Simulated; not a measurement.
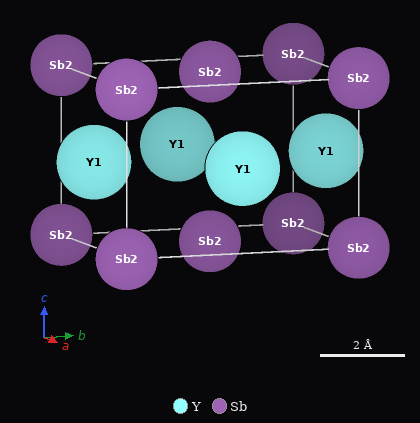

Figure 1. The input geometry (spheres-only view of the cell 2 times as large as that of the calculation, set on its symmetry axes, seen slightly off an axis; atoms are numbered from 1 in the order of the input). An atom can appear more than once, as a periodic image.

Geometry relaxation of YSb (part 1 of 2)

- system: YSb (Cmmm, 2 atoms in the cell)
- method: DFT PBE, scalar-relativistic, plane waves, PAW, no spin polarisation

The structure was made by a generator, so it may or may not be a known phase. Figures and captions count atoms from 1; the log counts them from 0 in places.

### What the program printed
```
Engine: dft, aarch64-unknown-linux-gnu
Pseudopotentials: kind: paw
Pseudopotential: Y, paw, valence charge 11, recommended cutoff 420 eV (normal), Y.paw
Pseudopotential: Sb, paw, valence charge 15, recommended cutoff 420 eV (normal), Sb.paw
Functional definition: PBE
  parameter kappa = 0.804
  parameter beta = 0.06672455060314922
  exchange = pbe_x(kappa = kappa, mu = beta*pi^2/3)
  correlation = pbe_c(beta = beta)
Crystal: 2 atoms, lattice volume = 55.818 Å³
Basis set: ecut = 420 eV, 1087 PW (Γ), exchange–correlation on 54×54×60 points (8 copies of the dense FFT grid, shifted against one another)
Bands: 17, of which v1, the nominal top of the filled ones, is band 13 counted from 1 (12 counted from 0)
Symmetry: 8 space group operations
Space group: Cmmm (ITA 65), of the structure as read, at distance tolerance 3.8e-5 Å
k-points: 584 of 3584
Non-local potential: Y, projectors of the file, l = 0: 3, l = 1: 2, l = 2: 2, l = 3: 1
Non-local potential: Sb, projectors of the file, l = 0: 2, l = 1: 2, l = 2: 2, l = 3: 2
PAW form: soft (Blöchl's): semilocal exchange-correlation on the pseudo side does not see the compensation charge
PAW one-centre angular grid: Y, 590 points (default); XC on 64 Gauss nodes
PAW one-centre angular grid: Sb, 590 points (default); XC on 64 Gauss nodes
Initial density: superposition of atomic densities (neutral atoms: chi_scale 0, normalization atom), corrected by the library's trained network
Initial wavefunctions: pseudopotential atomic-orbital guess
Functional: x = pbe(κ = 0.804, μ = 0.2195149727645171), c = pbe(β = 0.06672455060314922)
SCF iter   1: F=—  HF=-10334.962231 eV  |F-HF|=—  |Δ(HF+E_count)|=         —  Δρ=2.65e-3  dr2=7.89e-3  ethr=1.77e-3  ⟨swp⟩=5.8  Hψ=49315  notcnv=0
preconditioner: auto → Kerker (q_TF=auto, 2.402 Å⁻¹)  [metal: Δε(μ)=0.005 eV  Ē_g=6.299 eV  σ=0.100 eV  W_gap=0.03  n_scr=16 (ndim 8)  ℏωp=14.1 eV  f_vac=0.000  D(μ)=0.84/eV (n_scr^D=2)]
SCF iter   2: F=—  HF=-10334.960485 eV  |F-HF|=—  |Δ(HF+E_count)|=   1.75e-3  Δρ=1.63e-3  dr2=3.23e-3  ethr=3.04e-5  ⟨swp⟩=1.8  Hψ=16386  notcnv=0
SCF iter   3: F=—  HF=-10334.960129 eV  |F-HF|=—  |Δ(HF+E_count)|=   3.57e-4  Δρ=5.66e-4  dr2=2.00e-4  ethr=1.24e-5  ⟨swp⟩=2.0  Hψ=12255  notcnv=0
SCF iter   4: F=—  HF=-10334.960059 eV  |F-HF|=—  |Δ(HF+E_count)|=   6.99e-5  Δρ=2.75e-4  dr2=6.45e-5  ethr=7.68e-7  ⟨swp⟩=2.0  Hψ=15693  notcnv=0
SCF iter   5: F=—  HF=-10334.960052 eV  |F-HF|=—  |Δ(HF+E_count)|=   7.12e-6  Δρ=1.05e-4  dr2=4.91e-6  ethr=2.48e-7  ⟨swp⟩=2.0  Hψ=16951  notcnv=0
SCF iter   6: F=—  HF=-10334.960049 eV  |F-HF|=—  |Δ(HF+E_count)|=   2.32e-6  Δρ=2.69e-5  dr2=2.85e-7  ethr=1.89e-8  ⟨swp⟩=2.0  Hψ=16930  notcnv=0
SCF iter   7: F=-10334.960049 eV  HF=-10334.960049 eV  |F-HF|=5.60e-9  |Δ(HF+E_count)|=   9.37e-8  Δρ=5.55e-6  dr2=1.14e-8  ethr=3.85e-10  ⟨swp⟩=8.2  Hψ=60444  notcnv=0
SCF 1 converged in 7 iterations: F = -10334.960049 eV  dr2 = 1.14e-8
  greatest PAW one-centre occupation: 0.996 electrons in one spin orbital (limit 2), on the Sb atom at site 1 (counted from 0), in its partial waves of l = 2
relax step   1: F+E_penalty+E_count = -10334.96004911 eV  Δ(F+E_penalty+E_count) = +0.000e0 eV  max|allowed force component| = 1.926e-34 eV/Å  Δτ_max = 0.0000 Å  P = +0.041 GPa  Ω = 55.818 Å³  (7 SCF iters, dr2 threshold 1.00e-7 eV, accepted)
Crystal: 2 atoms, lattice volume = 55.834 Å³
Basis set: ecut = 420 eV, 1103 PW (Γ), exchange–correlation on 54×54×60 points (8 copies of the dense FFT grid, shifted against one another)
Initial density: handed on by an earlier stage of this run
Initial wavefunctions: those handed on with the density
iter 1 solved again at ethr=6.10e-6 eV; its pass at ethr=3.10e-3 eV (dr2=1.59e-3 eV) is discarded
SCF iter   1: F=—  HF=-10334.963460 eV  |F-HF|=—  |Δ(HF+E_count)|=         —  Δρ=1.18e-3  dr2=1.51e-3  ethr=6.10e-6  ⟨swp⟩=2.2  Hψ=68273  notcnv=0
preconditioner: auto → Kerker (q_TF=auto, 2.402 Å⁻¹)  [metal: Δε(μ)=0.004 eV  Ē_g=6.337 eV  σ=0.100 eV  W_gap=0.02  n_scr=16 (ndim 8)  ℏωp=14.1 eV  f_vac=0.000  D(μ)=0.82/eV (n_scr^D=2)]
SCF iter   2: F=—  HF=-10334.963223 eV  |F-HF|=—  |Δ(HF+E_count)|=   2.37e-4  Δρ=6.93e-4  dr2=5.28e-4  ethr=5.82e-6  ⟨swp⟩=1.1  Hψ=9986  notcnv=0
SCF iter   3: F=—  HF=-10334.963097 eV  |F-HF|=—  |Δ(HF+E_count)|=   1.26e-4  Δρ=9.56e-5  dr2=8.19e-6  ethr=2.03e-6  ⟨swp⟩=2.0  Hψ=12045  notcnv=0
SCF iter   4: F=—  HF=-10334.963100 eV  |F-HF|=—  |Δ(HF+E_count)|=   2.61e-6  Δρ=2.96e-5  dr2=7.03e-7  ethr=3.15e-8  ⟨swp⟩=2.6  Hψ=15013  notcnv=0
SCF iter   5: F=-10334.963100 eV  HF=-10334.963100 eV  |F-HF|=1.77e-8  |Δ(HF+E_count)|=   8.93e-8  Δρ=8.77e-6  dr2=6.32e-8  ethr=7.69e-10  ⟨swp⟩=9.8  Hψ=70785  notcnv=0
SCF 2 converged in 5 iterations: F = -10334.963100 eV  dr2 = 6.32e-8
relax step   2: F+E_penalty+E_count = -10334.96309956 eV  Δ(F+E_penalty+E_count) = -3.050e-3 eV  max|allowed force component| = 3.944e-31 eV/Å  Δτ_max = 0.0000 Å  P = +0.130 GPa  Ω = 55.834 Å³  energy of the carried Pulay correction = -4.410e-6 eV  (5 SCF iters, dr2 threshold 2.00e-7 eV, accepted)
Crystal: 2 atoms, lattice volume = 56.034 Å³
Basis set: ecut = 420 eV, 1111 PW (Γ), exchange–correlation on 54×54×60 points (8 copies of the dense FFT grid, shifted against one another)
iter 1 solved again at ethr=9.04e-7 eV; its pass at ethr=3.10e-3 eV (dr2=2.35e-4 eV) is discarded
SCF iter   1: F=—  HF=-10334.963296 eV  |F-HF|=—  |Δ(HF+E_count)|=         —  Δρ=4.46e-4  dr2=2.69e-4  ethr=9.04e-7  ⟨swp⟩=2.3  Hψ=61738  notcnv=0
preconditioner: auto → Kerker (q_TF=auto, 2.401 Å⁻¹)  [metal: Δε(μ)=0.008 eV  Ē_g=6.313 eV  σ=0.100 eV  W_gap=0.05  n_scr=16 (ndim 8)  ℏωp=14.0 eV  f_vac=0.000  D(μ)=0.83/eV (n_scr^D=2)]
SCF iter   2: F=—  HF=-10334.963245 eV  |F-HF|=—  |Δ(HF+E_count)|=   5.04e-5  Δρ=2.45e-4  dr2=7.61e-5  ethr=9.04e-7  ⟨swp⟩=1.9  Hψ=10673  notcnv=0
SCF iter   3: F=—  HF=-10334.963228 eV  |F-HF|=—  |Δ(HF+E_count)|=   1.74e-5  Δρ=5.83e-5  dr2=3.02e-6  ethr=2.93e-7  ⟨swp⟩=2.0  Hψ=11705  notcnv=0
SCF iter   4: F=—  HF=-10334.963227 eV  |F-HF|=—  |Δ(HF+E_count)|=   7.85e-7  Δρ=2.01e-5  dr2=3.74e-7  ethr=1.16e-8  ⟨swp⟩=2.0  Hψ=16828  notcnv=0
SCF iter   5: F=-10334.963227 eV  HF=-10334.963227 eV  |F-HF|=5.06e-9  |Δ(HF+E_count)|=   5.08e-8  Δρ=5.31e-6  dr2=1.93e-8  ethr=7.69e-10  ⟨swp⟩=9.4  Hψ=64755  notcnv=0
SCF 3 converged in 5 iterations: F = -10334.963227 eV  dr2 = 1.93e-8
relax step   3: F+E_penalty+E_count = -10334.96322702 eV  Δ(F+E_penalty+E_count) = -1.275e-4 eV  max|allowed force component| = 1.972e-30 eV/Å  Δτ_max = 0.0000 Å  P = -0.148 GPa  Ω = 56.034 Å³  energy of the carried Pulay correction = -2.692e-5 eV  (5 SCF iters, dr2 threshold 2.00e-7 eV, accepted)
Crystal: 2 atoms, lattice volume = 55.918 Å³
iter 1 solved again at ethr=6.82e-8 eV; its pass at ethr=3.10e-3 eV (dr2=1.77e-5 eV) is discarded
SCF iter   1: F=—  HF=-10334.963305 eV  |F-HF|=—  |Δ(HF+E_count)|=         —  Δρ=1.29e-4  dr2=2.59e-5  ethr=6.82e-8  ⟨swp⟩=2.0  Hψ=60083  notcnv=0
preconditioner: auto → Kerker (q_TF=auto, 2.401 Å⁻¹)  [metal: Δε(μ)=0.003 eV  Ē_g=6.313 eV  σ=0.100 eV  W_gap=0.01  n_scr=16 (ndim 8)  ℏωp=14.0 eV  f_vac=0.000  D(μ)=0.83/eV (n_scr^D=2)]
SCF iter   2: F=—  HF=-10334.963303 eV  |F-HF|=—  |Δ(HF+E_count)|=   2.36e-6  Δρ=6.81e-5  dr2=6.59e-6  ethr=6.82e-8  ⟨swp⟩=2.0  Hψ=11225  notcnv=0
SCF iter   3: F=—  HF=-10334.963301 eV  |F-HF|=—  |Δ(HF+E_count)|=   1.85e-6  Δρ=1.57e-5  dr2=1.94e-7  ethr=2.53e-8  ⟨swp⟩=2.0  Hψ=11772  notcnv=0
SCF iter   4: F=-10334.963301 eV  HF=-10334.963301 eV  |F-HF|=9.12e-9  |Δ(HF+E_count)|=   3.41e-8  Δρ=5.52e-6  dr2=2.75e-8  ethr=3.13e-10  ⟨swp⟩=9.2  Hψ=61943  notcnv=0
SCF 4 converged in 4 iterations: F = -10334.963301 eV  dr2 = 2.75e-8
relax step   4: F+E_penalty+E_count = -10334.96330068 eV  Δ(F+E_penalty+E_count) = -7.366e-5 eV  max|allowed force component| = 7.396e-32 eV/Å  Δτ_max = 0.0000 Å  P = -0.008 GPa  Ω = 55.918 Å³  energy of the carried Pulay correction = -1.345e-5 eV  (4 SCF iters, dr2 threshold 8.15e-8 eV, accepted)
Initial wavefunctions: pseudopotential atomic-orbital guess (no wavefunctions were taken with the density)
iter 1 solved again at ethr=1.89e-7 eV; its pass at ethr=3.10e-3 eV (dr2=4.91e-5 eV) is discarded
SCF iter   1: F=—  HF=-10334.963306 eV  |F-HF|=—  |Δ(HF+E_count)|=         —  Δρ=1.48e-5  dr2=3.84e-8  ethr=1.89e-7  ⟨swp⟩=3.1  Hψ=75858  notcnv=0
preconditioner: auto → Kerker (q_TF=auto, 2.401 Å⁻¹)  [metal: Δε(μ)=0.003 eV  Ē_g=6.315 eV  σ=0.100 eV  W_gap=0.02  n_scr=16 (ndim 8)  ℏωp=14.0 eV  f_vac=0.000  D(μ)=0.83/eV (n_scr^D=2)]
SCF iter   2: F=—  HF=-10334.963309 eV  |F-HF|=—  |Δ(HF+E_count)|=   3.15e-6  Δρ=8.21e-6  dr2=1.59e-8  ethr=1.48e-10  ⟨swp⟩=2.3  Hψ=17482  notcnv=0
SCF iter   3: F=—  HF=-10334.963309 eV  |F-HF|=—  |Δ(HF+E_count)|=   4.13e-8  Δρ=1.52e-6  dr2=9.81e-10  ethr=6.12e-11  ⟨swp⟩=2.2  Hψ=13310  notcnv=0
SCF iter   4: F=—  HF=-10334.963309 eV  |F-HF|=—  |Δ(HF+E_count)|=  1.29e-10  Δρ=7.28e-7  dr2=2.08e-10  ethr=3.77e-12  ⟨swp⟩=2.0  Hψ=15255  notcnv=0
SCF iter   5: F=-10334.963309 eV  HF=-10334.963309 eV  |F-HF|=7.28e-12  |Δ(HF+E_count)|=  1.98e-10  Δρ=1.59e-7  dr2=5.86e-12  ethr=1.00e-12  ⟨swp⟩=4.7  Hψ=44306  notcnv=0
SCF 5 converged in 5 iterations: F = -10334.963309 eV  dr2 = 5.86e-12
relax step   5: F+E_penalty+E_count = -10334.96330935 eV  Δ(F+E_penalty+E_count) = -8.671e-6 eV  max|allowed force component| = 1.578e-30 eV/Å  Δτ_max = 0.0000 Å  P = -0.009 GPa  Ω = 55.918 Å³  stress off target by 2.29e-2 GPa  SCF on the basis re-selected at this cell (its energy is not comparable with the rows above)  (5 SCF iters)
```

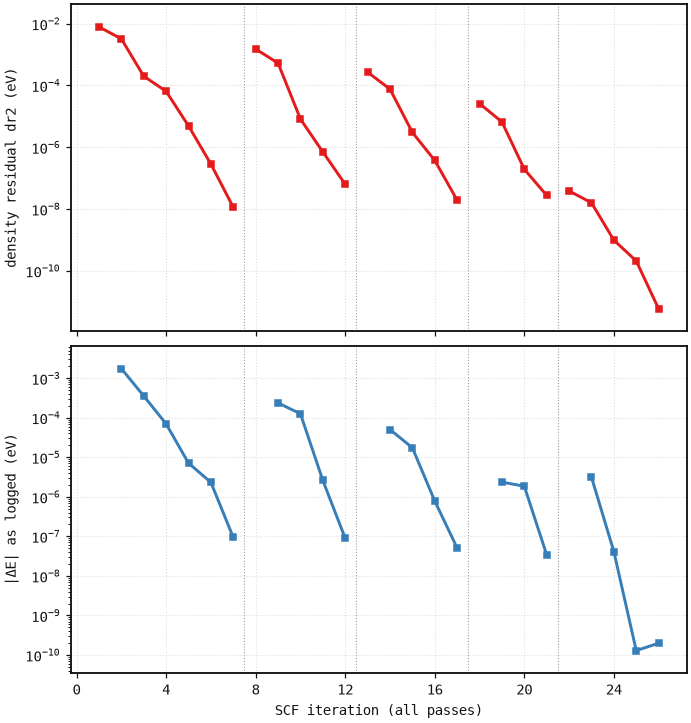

Figure 2. Convergence of the self-consistent field: density residual dr2 and size of the energy change against the SCF iteration. The dotted lines part the SCF passes of the relaxation: geometry steps, rejected trials and re-solves on a re-selected basis. The 5 passes take 4 to 7 iterations each, 26 in all.

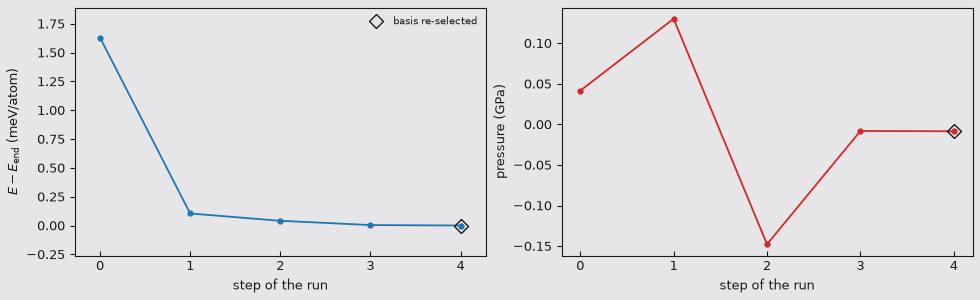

Figure 3. Progress of the relaxation, step by step (the first geometry is step 0 here and step 1 in the log).

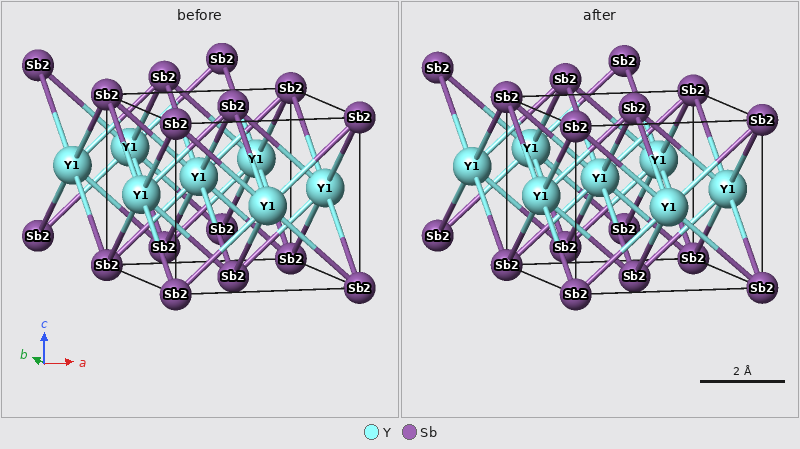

Figure 4. Before (left) and after (right) the relaxation, at one scale (ball-and-stick view of the cell 2 times as large as that of the calculation, set on its symmetry axes, repeated 1 × 2 × 1, seen slightly off an axis). Over 3 geometry steps the energy falls by 1.6 meV per atom. All forces vanish by symmetry, so only the cell relaxes. Pressure: 0.04 GPa at the start and −0.01 GPa at the end. No atom moves by more than 0.005 Å relative to the cell. The volume changes by +0.2 %, with a 4.582 → 4.648 Å (+1.4 %), b 5.928 → 5.942 Å (+0.2 %), c 4.110 → 4.049 Å (−1.5 %). Among the contacts that change: Y1–Sb2 3.607 → 3.595 Å. The space group stays Cmmm (No. 65). A last SCF at the same geometry on a re-selected plane-wave basis shifts the energy by next to nothing (0.0 meV per atom). (Atoms are counted from 1 in the order of the input.)

Run time: the PBE cell relaxation behind this (2 atoms in its input) took 5.2 min (wall time) on one thread of Arm Neoverse N1, with a peak memory of 0.74 GiB. Command: `dft run input.yaml --threads 1 --pin off --max-ram 2560MiB --backend cpu --events-out ev --progress --plain --runs-dir out`. The host was shared with other jobs. The program was a development build.
